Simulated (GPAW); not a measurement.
## A GW run on CaC2 (Immm) in GPAW, with inputs changed

What do changed inputs do to GW on CaC2 (Immm)?

Calculated with GPAW 26.7.0; LDA and many-body steps on it, plane waves.

## Step 1: The starting structure

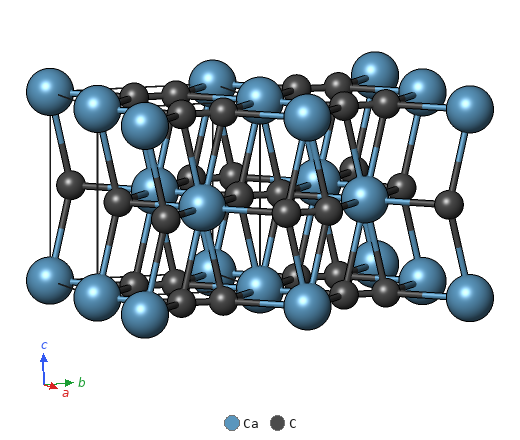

The starting structure, seen slightly off an axis (calcium blue, carbon dark grey). 2×2×1 cells are drawn. This picture shows the conventional cell, with its axes. Some periodic images of atoms are drawn too.

Structure file:

```cif
data_structure
_symmetry_space_group_name_H-M 'P 1'
_symmetry_Int_Tables_number 1
_cell_length_a 4.0918
_cell_length_b 4.0918
_cell_length_c 4.0918
_cell_angle_alpha 124.827
_cell_angle_beta 106.674
_cell_angle_gamma 98.162
_cell_volume 49.63
loop_
_atom_site_label
_atom_site_type_symbol
_atom_site_fract_x
_atom_site_fract_y
_atom_site_fract_z
_atom_site_occupancy
Ca1 Ca 0.00000 0.00000 0.00000 1
C2 C 0.37124 0.50000 0.87124 1
C3 C 0.62876 0.50000 0.12876 1
```

The cell and positions are those that the Materials Project relaxed with its own functionals (PBE, PBE+U or r2SCAN), kept fixed.

## Step 2: Base

This step: GPAW 26.7.0; G0W0 on LDA, plane waves, PAW.

Now the one-shot GW correction: screening in the RPA, then the self-energy of the levels asked for.

File run.py:

```python
import json
import numpy as np
from gpaw.mpi import world
from gpaw.response.g0w0 import G0W0

gw = G0W0('full.gpw',
    filename='gw',
    kpts=[0, 3],
    bands=(7, 11),
    ecut=48,
    nbands=37,
    integrate_gamma='WS',
    ppa=True)
gw.calculate()
res = {mode: {k: v for k, v in r.items() if k != 'sigma_eskwn'}
       for mode, r in gw.all_results.items()}

if world.rank == 0:
    with open('result.json', 'w') as f:
        json.dump(res, f, default=lambda x: x.tolist())
```

Started as:

```
$ mpirun -n 4 gpaw python run.py
```

Numbers of over 12 decimals in the logs are rounded to 6 here.

Log:

```text
Using integrator: PointIntegrator
FrequencyGridDescriptor(from 0.000+0.000j to 0.000+27.211j eV, 2 points)
Nonperiodic BCs:  [False False False]
Using integrator: PointIntegrator
FrequencyGridDescriptor(from 0.000+0.000j to 0.000+27.211j eV, 2 points)
Nonperiodic BCs:  [False False False]
  ___  _ _ _
 |   || | | |
 | | || | | |
 |__ ||_____|
 |___|

BZ k-points: Symmetries present (total): 8

  [... matrices ...]
64 k-points: 4 x 4 x 4 Monkhorst-Pack grid + [1/8,1/8,1/8]
18 k-points in the irreducible part of the Brillouin zone
       k-points in crystal coordinates                weights
   0:     0.00000000    0.00000000    0.00000000          1/64
   1:     0.25000000   -0.25000000   -0.25000000          2/64
   2:     0.25000000   -0.25000000    0.00000000          4/64
   3:     0.25000000   -0.25000000    0.25000000          2/64
   4:     0.25000000    0.00000000   -0.25000000          4/64
   5:     0.25000000    0.00000000    0.00000000          4/64
   6:     0.25000000    0.25000000   -0.25000000          2/64
   7:     0.25000000    0.25000000    0.25000000          2/64
   8:     0.50000000    0.00000000    0.00000000          2/64
   9:     0.50000000    0.00000000    0.25000000          8/64
          ...
  17:     0.50000000    0.50000000    0.50000000          1/64

Distributing spins, k-points and bands (1 x 2 x 4) over 4 processes
Number of blocks: 1

Quasi particle states:
k-points (IBZ indices): [0, 3]
Band range: (7, 11)
  [... matrices ...]
Computational parameters:
Plane wave cut-off: 48 eV
Number of bands: 37
Coulomb cutoff: None
Broadening: 0.1 eV

fxc modes: GW
Kernel: RPA
Using Godby-Needs plasmon-pole approximation:
  Fitting energy: i*E0, E0 = 1.000 Hartree
Summing all q:

Calculating screened Coulomb potential
No Coulomb truncation
FrequencyGridDescriptor(from 0.000+0.000j to 0.000+27.211j eV, 2 points)
Removing empty qpoint cache files...

Calculating chi0 body with:
    Ground state adapter containing:
    Number of spins: 1
    Number of kpoints: 64
    Number of irreducible kpoints: 18
    Number of completely occupied states: 9
    Number of partially occupied states: 9
    Occupied states memory: 1.8984375 M / cpu

    Linear response parametrization:
    q_c: [0.0, 0.0, 0.0]
    Number of frequency points: 2
    Planewave cutoff: 48.0
    Number of bands: 37
    Number of planewaves: 39
    Broadening (eta): 1e-06
    comm.size: 4
    kncomm.size: 4
    blockcomm.size: 1

    Memory estimate of potentially large arrays:
        chi0_wGG: 0.046417 M / cpu
Integrating chi0 body.

Symmetries of q_c:
    Direct symmetries (Uq -> q): 8
    Indirect symmetries (TUq -> q): 0
In total 8 allowed symmetries.

  [... matrices ...]
18 groups of equivalent kpoints. 71.875% reduction.

Integral kind: response function
Integrating chi0 head and wings.

Symmetries of q_c:
    Direct symmetries (Uq -> q): 8
    Indirect symmetries (TUq -> q): 0
In total 8 allowed symmetries.

  [... matrices ...]
18 groups of equivalent kpoints. 71.875% reduction.

Integral kind: response function wings

Calculating chi0 body with:
    Ground state adapter containing:
    Number of spins: 1
    Number of kpoints: 64
    Number of irreducible kpoints: 18
    Number of completely occupied states: 9
    Number of partially occupied states: 9
    Occupied states memory: 1.8984375 M / cpu

    Linear response parametrization:
[... the further q-points ...]

Results:
f:      Occupation numbers
eps:     KS-eigenvalues [eV]
vxc:     KS vxc [eV]
exx:     Exact exchange [eV]
sigma:   Self-energies [eV]
dsigma:  Self-energy derivatives
Z:       Renormalization factors
qp:      QP-energies [eV]

k-point 0 (0): (0.000, 0.000, 0.000)                GW
band       f     eps     vxc     exx   sigma  dsigma       Z      qp
                                                                   GW
   7   1.000   1.704 -14.868 -17.411   2.263  -0.256   0.796   1.481
   8   1.000   1.965 -14.713 -17.212   2.233  -0.257   0.795   1.753
   9   0.000   4.520 -12.227  -6.935  -2.972  -0.214   0.824   6.431
  10   0.000   5.784 -14.108  -8.261  -3.013  -0.221   0.819   8.106

k-point 1 (3): (0.250, -0.250, 0.250)                GW
band       f     eps     vxc     exx   sigma  dsigma       Z      qp
                                                                   GW
   7   1.000   1.324 -14.263 -16.971   2.368  -0.261   0.793   1.054
   8   1.000   2.255 -15.707 -19.564   3.630  -0.271   0.787   2.076
   9   0.000   6.301 -13.416  -7.562  -3.258  -0.225   0.816   8.421
  10   0.000   7.458 -13.796  -6.780  -4.009  -0.215   0.823   9.935
```

The job ended after 17 s (4 MPI ranks of Arm Neoverse V2, shared host; peak memory 1.1 GiB; 68 s of CPU time).

This step gave:

| Quantity | Value |
| --- | --- |
| G0W0 gap on the points computed | 4.355 eV |
| least direct G0W0 gap on the computed points | 4.678 eV |
| Z at the valence top | 0.7868 |
| Z at the conduction bottom | 0.8235 |
| starting gap on the mesh | 2.266 eV |
| k of the valence top | 0.25, -0.25, 0.25 |
| k of the conduction bottom | 0, 0, 0 |

The gap on the mesh goes from 2.27 eV to 4.35 eV, a correction of +2.09 eV.

## Step 3: Unknown kernel

This step: G0W0 with a vertex from the B3LYP kernel on LDA, plane waves, PAW.

run.py, as its differences from that of step 2:

```diff
@@ -9,6 +9,7 @@
     bands=(7, 11),
-    ecut=48,
-    nbands=37,
+    ecut=64,
+    nbands=57,
     integrate_gamma='WS',
-    ppa=True)
+    ppa=True,
+    xc='B3LYP')
 gw.calculate()
```

Started as:

```
$ mpirun -n 4 gpaw python run.py
```

Log:

```text
Using integrator: PointIntegrator
FrequencyGridDescriptor(from 0.000+0.000j to 0.000+27.211j eV, 2 points)
Nonperiodic BCs:  [False False False]
Using integrator: PointIntegrator
FrequencyGridDescriptor(from 0.000+0.000j to 0.000+27.211j eV, 2 points)
Nonperiodic BCs:  [False False False]

--- the script ended with ---
AttributeError: 'XCFlags' object has no attribute 'xc'
```

The job ended after 12 s (4 MPI ranks; peak memory 0.57 GiB).

The run stopped with an error after 12 s.

The program's words: AttributeError: 'XCFlags' object has no attribute 'xc'

The fault put into this input: unknown kernel.

## Step 4: Side by side

Times are wall times on 4 MPI ranks of Arm Neoverse V2, shared host, good to a factor of about two.

```
 run   mesh  bands  screening cutoff (eV)  DFT gap (eV)  gap on the mesh (eV)  direct (eV)  time
base  4×4×4     37                     48         2.266                 4.355        4.678  17 s
```

## Step 5: Outcome

- base: 4.355 eV
- known limits: not at the basis limit; coarse k mesh

Bands and cutoff are finite, so the gap is not at the basis limit. The miss can reach some tenths of an eV and take either sign; the mesh is an error of its own. These stock PAW sets were not made for GW. In the G0W0 run levels were corrected at 2 k points alone, so a gap called «on the mesh» is the least over those, and an edge elsewhere would be missed. The 4×4×4 mesh is coarse for this cell, which bears on the long-range parts of exchange and screening.

[Paths, hosts, dates, memory and timing lines, banners, echoed tables and standing remarks are left out of the program output.]

[Logs are printed without paths, hosts, clocks, repeated set-up lines and the standing remarks that a program may print on its own settings, such as how far it seeks lower states.]

[Runs of the session that timed out or met a known fault of the program may be left out.]

[Hosts, paths, dates, database ids (printed as entryN), source tags and the programs' standing remarks are cut or masked in the printed files.]
